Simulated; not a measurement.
# Tc of V (Im-3m) from its phonons, part 2 of 2

Each step names its level of theory.

So far, log mean phonon energy ħω_log (meV): step 2 (coupling and resistivity: PseudoDojo files) 18.9.

**3. Coupling and resistivity: finite displacements**

Finite displacements in a supercell are the other road to force constants and couplings; here with the base functional.

This step: DFT PBE, scalar-relativistic, plane waves, PAW.

input.yaml reads:

```yaml
crystal:
  lattice:
    - [-1.4979649433, 1.4979649433, 1.4979649433]
    - [1.4979649433, -1.4979649433, 1.4979649433]
    - [1.4979649433, 1.4979649433, -1.4979649433]
  atoms:
    - { symbol: V, position: [0.0, 0.0, 0.0] }
kpoints:
  mp_grid: { grid: [12, 12, 12] }
hamiltonian:
  xc: pbe
scf:
  occupations: { method: methfessel_paxton, width: 0.2 }
output:
  eigenvalues: true
phonons:
  method: fd
  supercell: [3, 3, 3]
  temperatures: { t_max: 1000, t_step: 50 }
  qpath:
    path:
      - [[0.0, 0.0, 0.0], [0.5, -0.5, 0.5], [0.0, 0.0, 0.5], [0.0, 0.0, 0.0], [0.25, 0.25, 0.25], [0.5, -0.5, 0.5]]
      - [[0.25, 0.25, 0.25], [0.0, 0.0, 0.5]]
    npoints: 10
  electrical_resistivity:
    mesh: [16, 16, 16]
    temperatures: [20.0, 50.0, 80.0, 100.0, 150.0, 200.0, 273.0, 300.0, 400.0, 500.0, 600.0, 800.0]
  superconductivity: { mesh: [16, 16, 16], eliashberg_equations: false }
```

Launch:

```bash
dft run input.yaml --threads 4 --pin off --max-ram 10240MiB --backend cpu --events-out ev --progress --plain --runs-dir out
```

Numbers of over 12 decimals in the logs are rounded to 6 here.

What it wrote:

```text
[...]
Crystal: 27 atoms, lattice volume = 363.018 Å³
Basis set: ecut = 420 eV, 7011 PW (Γ), exchange–correlation on 108×108×108 points (8 copies of the dense FFT grid, shifted against one another)
Bands: 297, of which v1, the nominal top of the filled ones, is band 176 counted from 1 (175 counted from 0)
Symmetry: 1296 space group operations
k-points: 8 of 64
[...]
SCF iter   1: F=—  HF=-78634.934125 eV  |F-HF|=—  |Δ(HF+E_count)|=         —  Δρ=7.05e-8  dr2=5.99e-12  ethr=1.00e-12  ⟨swp⟩=3.0  Hψ=5318  notcnv=0
[...]
SCF iter   2: F=-78634.934125 eV  HF=-78634.934125 eV  |F-HF|=2.91e-11  |Δ(HF+E_count)|=  1.46e-11  S|Δr|=    0.00e0  Δρ=3.32e-8  dr2=1.41e-12  ethr=1.00e-12  ⟨swp⟩=3.2  Hψ=4259  notcnv=0
SCF 1 converged in 2 iterations: F = -78634.934125 eV  dr2 = 1.41e-12
[...]
Symmetry: 8 space group operations
k-points: 13 of 64 (time reversal used)
iter 1 solved again at ethr=1.16e-7 eV; its pass at ethr=3.10e-3 eV (dr2=4.06e-4 eV) is discarded
[...]
SCF iter   8: F=-78634.934109 eV  HF=-78634.934109 eV  |F-HF|=0.00e0  |Δ(HF+E_count)|=    0.00e0  S|Δr|=    0.00e0  Δρ=1.58e-8  dr2=1.71e-12  ethr=1.00e-12  ⟨swp⟩=3.2  Hψ=8605  notcnv=0
SCF 2 converged in 8 iterations: F = -78634.934109 eV  dr2 = 1.71e-12
[...]
Crystal: 1 atoms, lattice volume = 13.445 Å³
Basis set: ecut = 420 eV, 249 PW (Γ), exchange–correlation on 36×36×36 points (8 copies of the dense FFT grid, shifted against one another)
Bands: 11, of which v1, the nominal top of the filled ones, is band 7 counted from 1 (6 counted from 0)
Symmetry: 48 space group operations
k-points: 72 of 1728
[...]
SCF iter   1: F=—  HF=-2912.404950 eV  |F-HF|=—  |Δ(HF+E_count)|=         —  Δρ=4.73e-3  dr2=8.40e-4  ethr=1.77e-3  ⟨swp⟩=4.1  Hψ=3995  notcnv=0
[...]
SCF iter   6: F=-2912.404968 eV  HF=-2912.404968 eV  |F-HF|=2.09e-11  |Δ(HF+E_count)|=   4.17e-9  S|Δr|=    0.00e0  Δρ=1.04e-6  dr2=5.14e-11  ethr=1.00e-12  ⟨swp⟩=1.9  Hψ=2356  notcnv=0
SCF 3 converged in 6 iterations: F = -2912.404968 eV  dr2 = 5.14e-11
[...]
NSCF: frozen V_eff on 72 k-points
[...]
SCF converged after 2 iterations
[...]
Free energy (F): -78634.934125 eV
[...]
Internal energy: -78634.843019 eV  (E = F + TS)
E sigma→0 (E₀):  -78634.911348 eV
Entropy (-TS):   -0.091106 eV (-3.374 meV/atom)
Fermi energy:    16.564644 eV
[...]
--- Band table (eV; the first three rows and the last of 8) ---
  k-point 0: bands = [... 172 lower, 16.7022, 16.7022, 16.7022, 16.7022, 16.7022, 16.7022, 16.7022, 16.7022, ... 117 higher]
  k-point 1: bands = [... 172 lower, 16.3504, 16.4447, 16.4447, 16.5520, 16.7707, 16.7707, 16.7707, 16.7707, ... 117 higher]
  k-point 2: bands = [... 172 lower, 16.5071, 16.5071, 16.5394, 16.5394, 16.5394, 16.5394, 16.5572, 16.5572, ... 117 higher]
  k-point 7: bands = [... 172 lower, 16.3221, 16.3221, 16.3221, 16.3221, 17.0173, 17.0173, 17.0173, 17.0173, ... 117 higher]
--- Phonons: 1 displaced member + reference (amplitude 0.0025 Å, Σ member SCF iterations 8) ---
  symmetry images taken by strict's conditions (phonons.symmetry_images: auto; settled by the scattering of the electrons by the phonons, which is asked for)
  ASR residual: 2.300e-5 → 0.000e0 eV/Å²; symmetrization residual: 1.776e-15 eV/Å²
  largest component of a force at the reference: 3.3e-28 eV/Å
  ASR residual per site (eV/Å²): 2.30e-5
  Γ frequencies (cm⁻¹): 0.00 0.00 0.00
[...]
--- Electrical resistivity: potentials and phonons of a 3×3×3 supercell ---
[...]
at the Fermi level of each mesh (of a tensor a third of its trace):
[...]
16×16×16                     0.9291              8.1406    1.4833    1.4446          18.472
          8×8×8                     0.9664              8.0250    1.5330    1.5083          18.536
          4×4×4                     0.7100              4.8865    1.0805    1.2060          21.627
  resistivity on the deck's mesh, µΩ·cm:
[...]
20.00     1.6231e-2              no     1.6231e-2     1.6231e-2     1.6231e-2       4.3981e-2         2.1771e-2
     50.00     7.7849e-1              no     7.7849e-1     7.7849e-1     7.7849e-1        1.1428e0         8.2478e-1
     80.00      3.1204e0              no      3.1204e0      3.1204e0      3.1204e0        3.6677e0          3.1956e0
    100.00      5.1231e0              no      5.1231e0      5.1231e0      5.1231e0        5.6457e0          5.2285e0
    150.00      1.0280e1              no      1.0280e1      1.0280e1      1.0280e1        1.0666e1          1.0492e1
    200.00      1.5179e1              no      1.5179e1      1.5179e1      1.5179e1        1.5517e1          1.5504e1
    273.00      2.1942e1              no      2.1942e1      2.1942e1      2.1942e1        2.2344e1          2.2425e1
    300.00      2.4370e1              no      2.4370e1      2.4370e1      2.4370e1        2.4822e1          2.4910e1
    400.00      3.3184e1              no      3.3184e1      3.3184e1      3.3184e1        3.3884e1          3.3926e1
    500.00      4.1843e1              no      4.1843e1      4.1843e1      4.1843e1        4.2871e1          4.2778e1
    600.00      5.0426e1              no      5.0426e1      5.0426e1      5.0426e1        5.1851e1          5.1549e1
    800.00      6.7412e1              no      6.7412e1      6.7412e1      6.7412e1        6.9875e1          6.8880e1
[...]
vibrations of 27 cells: unjudged by the run; compare a larger repeat
[...]
--- Superconductivity: potentials and phonons of a 3×3×3 supercell ---
[...]
mesh         λ    ħω_log (meV)  μ* declared at (meV)
       16×16×16    1.4833          18.472               20.926
          8×8×8    1.5330          18.536               20.921
          4×4×4    1.0805          21.627               22.588
  λ by the species' shares of the modes' patterns: V 1.4833
[...]
0.08     25.615        28.753             -             -             -             -              -
      0.10     24.177        26.881             -             -             -             -              -
      0.12     22.740        25.073             -             -             -             -              -
      0.13     22.022        24.190             -             -             -             -              -
      0.14     21.306        23.321             -             -             -             -              -
      0.16     19.877        21.617             -             -             -             -              -
      0.20     17.051        18.344             -             -             -             -              -
[...]
vibrations of 27 cells: unjudged by the run; compare a larger repeat
[...]
```

Wall time 83 s (4 threads of Arm Neoverse V2, shared host); peak memory 2.9 GiB; 5.2 min of CPU time.

This step gave:

- volume per atom: 13.45 Å³
- zero point energy: 0.03017 eV/cell
- highest frequency, solved or plainly interpolated: 222.2 cm⁻¹
- Debye temperature (second moment): 307 K
- resistivity at 300 K: 24.37 μΩ cm
- coupling constant λ: 1.483
- density of states at the Fermi level: 0.9291 states/eV a spin and cell
- log mean phonon energy ħω_log: 18.47 meV
- transport coupling constant λ_tr: 1.445, 1.445, 1.445 (xx, yy, zz)
- Drude plasma energy: 8.141, 8.141, 8.141 eV (xx, yy, zz)
- resistivity times mean free path: 3.441, 3.441, 3.441 × 10⁻¹⁶ Ω m² (xx, yy, zz)
- second-moment phonon energy ħω₂: 20.93 meV
- coupling λ by branch: 0.64, 0.484, 0.36 (branches by rank of frequency)

Transition temperatures:

```csv
μ*,McMillan Tc (K),Allen–Dynes Tc (K)
0.08,25.6,28.8
0.1,24.2,26.9
0.12,22.7,25.1
0.13,22,24.2
0.14,21.3,23.3
0.16,19.9,21.6
0.2,17.1,18.3
```

**4. Electron–phonon run: r2SCAN at its own relaxed cell**

The functional sets the lattice constant, the bands and the force constants.

This step: DFT r2SCAN, scalar-relativistic, plane waves, PAW.

input.yaml, as its differences from that of step 3:

```diff
@@ -2,5 +2,5 @@
   lattice:
-    - [-1.4979649433, 1.4979649433, 1.4979649433]
-    - [1.4979649433, -1.4979649433, 1.4979649433]
-    - [1.4979649433, 1.4979649433, -1.4979649433]
+    - [-1.489979479, 1.489979479, 1.489979479]
+    - [1.489979479, -1.489979479, 1.489979479]
+    - [1.489979479, 1.489979479, -1.489979479]
   atoms:
@@ -10,3 +10,3 @@
 hamiltonian:
-  xc: pbe
+  xc: r2scan
 scf:
@@ -16,4 +16,4 @@
 phonons:
-  method: fd
-  supercell: [3, 3, 3]
+  method: dfpt
+  qmesh: [3, 3, 3]
   temperatures: { t_max: 1000, t_step: 50 }
```

What it wrote:

```text
[...]
Crystal: 1 atoms, lattice volume = 13.231 Å³
Basis set: ecut = 500 eV, 321 PW (Γ), exchange–correlation on 100×100×100 points (125 copies of the dense FFT grid, shifted against one another)
Bands: 11, of which v1, the nominal top of the filled ones, is band 7 counted from 1 (6 counted from 0)
Symmetry: 48 space group operations
k-points: 163 of 1728 (irreducible under 8 space group operations, time reversal used)
[...]
SCF iter   1: F=—  HF=-2917.030919 eV  |F-HF|=—  |Δ(HF+E_count)|=         —  Δρ=1.74e-2  dr2=2.97e-2  dr2_τ=2.03e-2  ethr=1.77e-3  ⟨swp⟩=4.3  Hψ=9143  notcnv=0
[...]
SCF iter   8: F=-2917.058394 eV  HF=-2917.058394 eV  |F-HF|=4.55e-13  |Δ(HF+E_count)|=  4.51e-10  S|Δr|=    0.00e0  Δρ=1.07e-7  dr2=1.11e-12  dr2_τ=1.54e-13  ethr=1.00e-12  ⟨swp⟩=3.7  Hψ=7132  notcnv=0
SCF 1 converged in 8 iterations: F = -2917.058394 eV  dr2 = 1.11e-12
[...]
DFPT response loops at Γ: preconditioner auto → Kerker (q_TF=auto, 2.720 Å⁻¹) (partly filled bands, converged f_vac=0.000); β = 1.00, the filter's whole step (`scf.mixing.beta` (0.50) is not read by the response loops under this deck's `scf.mixing.preconditioner`; to damp them name `kerker` or `kerker_dos`, under which they read `scf.mixing.beta`, and type it under 1.00, their step now; both keys bind the ground state too); Broyden in place of MSR1
[...]
k-points: 72 of 1728
SCF iter   1: F=—  HF=-2917.030920 eV  |F-HF|=—  |Δ(HF+E_count)|=         —  Δρ=1.74e-2  dr2=2.98e-2  dr2_τ=2.03e-2  ethr=1.77e-3  ⟨swp⟩=4.3  Hψ=4048  notcnv=0
[...]
SCF iter   8: F=-2917.058394 eV  HF=-2917.058394 eV  |F-HF|=0.00e0  |Δ(HF+E_count)|=  4.44e-10  S|Δr|=    0.00e0  Δρ=1.05e-7  dr2=1.07e-12  dr2_τ=1.57e-13  ethr=1.00e-12  ⟨swp⟩=1.0  Hψ=2350  notcnv=0
SCF 2 converged in 8 iterations: F = -2917.058394 eV  dr2 = 1.07e-12
[...]
SCF converged after 8 iterations
[...]
Free energy (F): -2917.058394 eV
[...]
Internal energy: -2917.056463 eV  (E = F + TS)
E sigma→0 (E₀):  -2917.057912 eV
Entropy (-TS):   -0.001931 eV (-1.931 meV/atom)
Fermi energy:    16.800905 eV
[...]
--- Band table (eV; the first three rows and the last of 163) ---
  k-point 0: bands = [... 3 lower, -21.5962, 9.7129, 17.2950, 17.2950, 17.2950, 19.5211, 19.5211, 38.3021]
  k-point 1: bands = [... 3 lower, -21.5968, 10.0097, 17.1671, 17.2613, 17.5054, 19.3787, 19.5294, 37.7445]
  k-point 2: bands = [... 3 lower, -21.5983, 10.8422, 16.8319, 17.0874, 18.1065, 19.1549, 19.5640, 36.1556]
  k-point 162: bands = [... 3 lower, -22.2648, 13.6174, 13.6174, 20.7767, 20.7767, 20.7767, 27.6657, 27.6657]
--- Phonons (Γ-DFPT): 1 representative perturbation + reference, on 163 of 1728 k-points (Σ response iterations 8) ---
  k mesh reduced under 8 symmetry operations, with k and −k counted as one. Each operation leaves every solved perturbation unchanged. A smaller set is not considered because the functional reads the kinetic-energy density
  ASR residual: 3.677e-5 → 0.000e0 eV/Å²; symmetrization residual: 6.048e-21 eV/Å²
  ASR residual per site (eV/Å²): 3.68e-5
  Γ frequencies (cm⁻¹): 0.00 0.00 0.00
--- Phonons (arbitrary-q DFPT): 4 irreducible q on the 3×3×3 mesh ---
[...]
interpolated dispersion: 62 rows × 3 modes
[...]
--- Electrical resistivity: potentials and phonons of a 3×3×3 supercell ---
[...]
at the Fermi level of each mesh (of a tensor a third of its trace):
[...]
16×16×16                     0.8712              8.3091    1.7738    1.7179          17.414
          8×8×8                     0.9094              8.2735    1.8515    1.8143          17.299
          4×4×4                     0.6377              5.1220    1.1866    1.3079          21.271
  resistivity on the deck's mesh, µΩ·cm:
[...]
20.00     2.7648e-2              no     2.7648e-2     2.7648e-2     2.7648e-2       7.9470e-2         3.5730e-2
     50.00     9.7195e-1              no     9.7195e-1     9.7195e-1     9.7195e-1        1.4494e0          1.0286e0
     80.00      3.6594e0              no      3.6594e0      3.6594e0      3.6594e0        4.3265e0          3.7244e0
    100.00      5.9248e0              no      5.9248e0      5.9248e0      5.9248e0        6.5569e0          5.9981e0
    150.00      1.1746e1              no      1.1746e1      1.1746e1      1.1746e1        1.2216e1          1.1877e1
    200.00      1.7284e1              no      1.7284e1      1.7284e1      1.7284e1        1.7695e1          1.7488e1
    273.00      2.4943e1              no      2.4943e1      2.4943e1      2.4943e1        2.5418e1          2.5252e1
    300.00      2.7696e1              no      2.7696e1      2.7696e1      2.7696e1        2.8222e1          2.8044e1
    400.00      3.7691e1              no      3.7691e1      3.7691e1      3.7691e1        3.8483e1          3.8174e1
    500.00      4.7507e1              no      4.7507e1      4.7507e1      4.7507e1        4.8652e1          4.8118e1
    600.00      5.7234e1              no      5.7234e1      5.7234e1      5.7234e1        5.8801e1          5.7964e1
    800.00      7.6492e1              no      7.6492e1      7.6492e1      7.6492e1        7.9136e1          7.7440e1
[...]
vibrations of 27 cells: unjudged by the run; compare a larger repeat
[...]
--- Superconductivity: potentials and phonons of a 3×3×3 supercell ---
[...]
mesh         λ    ħω_log (meV)  μ* declared at (meV)
       16×16×16    1.7738          17.414               20.469
          8×8×8    1.8515          17.299               20.380
          4×4×4    1.1866          21.271               22.343
  λ by the species' shares of the modes' patterns: V 1.7738
[...]
0.08     27.937        32.617             -             -             -             -              -
      0.10     26.621        30.690             -             -             -             -              -
      0.12     25.300        28.846             -             -             -             -              -
      0.13     24.638        27.950             -             -             -             -              -
      0.14     23.975        27.070             -             -             -             -              -
      0.16     22.648        25.352             -             -             -             -              -
      0.20     19.998        22.062             -             -             -             -              -
[...]
vibrations of 27 cells: unjudged by the run; compare a larger repeat
[...]
```

The job ended after 1.9 min (4 threads; peak memory 2.4 GiB).

This step gave:

* volume per atom: 13.23 Å³
* zero point energy: 0.03028 eV/cell
* highest frequency, solved or plainly interpolated: 227.2 cm⁻¹
* Debye temperature (second moment): 310 K
* resistivity at 300 K: 27.7 μΩ cm
* coupling constant λ: 1.774
* density of states at the Fermi level: 0.8712 states/eV a spin and cell
* log mean phonon energy ħω_log: 17.41 meV
* transport coupling constant λ_tr: 1.718, 1.718, 1.718 (xx, yy, zz)
* Drude plasma energy: 8.309, 8.309, 8.309 eV (xx, yy, zz)
* resistivity times mean free path: 3.432, 3.432, 3.432 × 10⁻¹⁶ Ω m² (xx, yy, zz)
* second-moment phonon energy ħω₂: 20.47 meV
* coupling λ by branch: 0.814, 0.562, 0.398 (branches by rank of frequency)

Transition temperatures:

```csv
μ*,McMillan Tc (K),Allen–Dynes Tc (K)
0.08,27.9,32.6
0.1,26.6,30.7
0.12,25.3,28.8
0.13,24.6,27.9
0.14,24,27.1
0.16,22.6,25.4
0.2,20,22.1
```

The Eliashberg function α²F has structure finer than the step of the table below, so its rows give means over 2 meV, whole bins alone (the curve runs from 0.126 to 32.1 meV). Peaks (meV: height): α²F 21.5: 1.59, 27.6: 2.31; α²F tr 21.5: 1.77, 27.6: 2.17.

The Eliashberg function α²F by phonon energy; means over each step:

```csv
phonon energy (meV),α²F,α²F tr
2,0.00125,2.0e-4
4,0.0192,0.00528
6,0.0930,0.0563
8,0.256,0.224
10,0.288,0.278
12,0.296,0.291
14,0.325,0.321
16,0.382,0.379
18,0.504,0.519
20,0.948,1.10
22,1.25,1.37
24,1.05,0.942
26,1.21,1.15
28,1.50,1.42
30,0.301,0.280
```

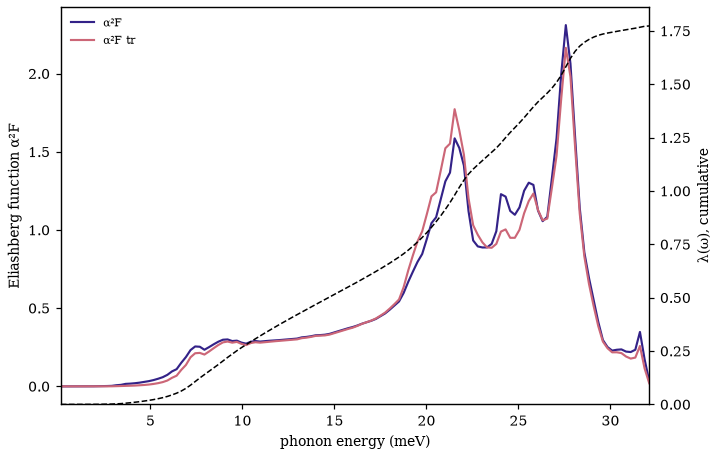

Eliashberg function α²F against phonon energy. The dashed line is the running λ.

**5. What came out**

* meshes: q 3×3×3, k 12×12×12, scattering 16×16×16
* coupling constant λ: 1.77
* log mean phonon energy ħω_log: 17.4 meV
* Allen–Dynes Tc at μ* = 0.1: 30.7 K
* Allen–Dynes Tc at μ* = 0.13: 27.9 K

**Reading.** In the last run (r2SCAN, q 3×3×3, k 12×12×12, scattering 16×16×16), with λ = 1.8 and ħω_log = 17.4 meV, Tc at μ* = 0.13 is 25 K by McMillan's formula and 28 K by Allen and Dynes's. Measured: transition temperature: 5.4 K (bulk, normal pressure; review of measurements; quoted in “Assembling the puzzle of superconducting elements: A Review”, 2005, arxiv:cond-mat/0410302). At μ* = 0.13 the calculation gives 28 K, far above it. These runs do not show the cause; candidates are the relaxed cell, a larger μ*, spin fluctuations and the meshes. Raising μ* from 0.10 to 0.16 lowers the Allen–Dynes value from 31 to 25 K. By the run's own test λ is not converged in the fine mesh: it moves by 4 % between the two finest. The run's transport test calls it not converged in the mesh; ρ(300 K) moves by 7 % in the component that moves most. These meshes are coarse. Over the runs, λ takes the values 1.45, 1.48 and 1.77, in the order shown. μ* is a typed number, phonons are harmonic, and spin fluctuations are left out; at μ* = 0.13 McMillan's formula turns 1 % in λ into about 0.86 % in Tc.

[Logs are printed without paths, hosts, clocks, repeated set-up lines and the standing remarks that a program may print on its own settings, such as how far it seeks lower states.]

[Hosts, paths, dates, database ids (printed as entryN), source tags and the programs' standing remarks are cut or masked in the printed files.]
